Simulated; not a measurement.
# Relaxation around a Br vacancy in Li₆MgBr₈

A Br vacancy in Li₆MgBr₈, a crystal with space group Fm3̄m: neutral, in a supercell of 59 atoms whose total spin moment was set to 1 μB. The atoms were relaxed with r²SCAN.

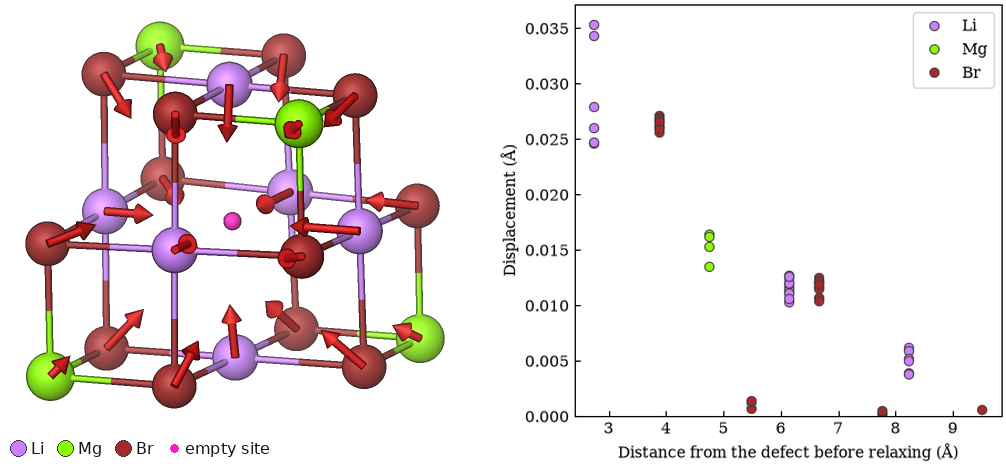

Left: the surroundings of the defect before relaxing, with arrows 42 times as long as the displacements. Right: how far each atom moves.

The nearest neighbours of the empty site are six Li. Their distance from it shrinks from 2.74 to 2.72 Å on average. The largest displacement is 0.04 Å; beyond 5.5 Å, half the shortest distance between a defect and its periodic image, no atom moves by more than 0.02 Å.

Run time: 60 s on 4 threads of AMD EPYC 9R45 (Zen 5), shared host (relaxation of atoms, r2SCAN, spin-polarised, Li24Mg4Br31, 59 atoms, k-mesh 1×1×1, cutoff 500 eV).
